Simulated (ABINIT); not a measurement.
# The band structure of CdH₂O₂

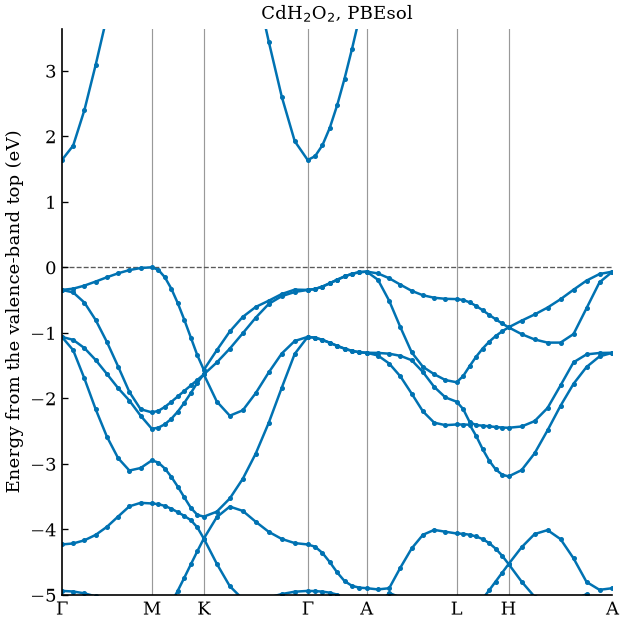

CdH₂O₂, trigonal, space group P3̄m1 (No. 164), a = 3.516 Å and c = 4.643 Å. The bands below were taken from a PBEsol calculation by ABINIT (a plane-wave cutoff of 1279 eV). Dots are the computed points. Zero is the top of the valence band.

Along this path the valence-band top lies at M and the conduction-band bottom at Γ. The gap between them is 1.64 eV and indirect; the smallest vertical gap is 1.98 eV, at Γ. PBEsol as a rule gives too small a gap, so the measured one is probably larger. The run leaves out spin–orbit coupling, which splits some of these bands by up to a few tenths of an eV.

```
point  highest filled (eV)  lowest empty (eV)  difference (eV)
    Γ                −0.34               1.64             1.98
    M                 0.00               6.39             6.39
    K                −1.57               6.80             8.36
    A                −0.07               4.29             4.35
    L                −0.49               5.97             6.46
    H                −0.92               7.06             7.98
```

Some of these levels lie outside the frame of the plot.

Wall times in the study that this comes from, which may hold more runs than are used here (ABINIT, PBEsol, CdH2O2, 5 atoms, cutoff 47 Ha), all on 4 MPI ranks of Arm Neoverse V2, shared host:

| run | k-mesh | wall time |
| --- | --- | --- |
| SCF | 6×6×4 | 36 s |
| bands | – | 42 s |

Each time is that of one step. Some steps read the files of earlier runs, which need not all be listed here.
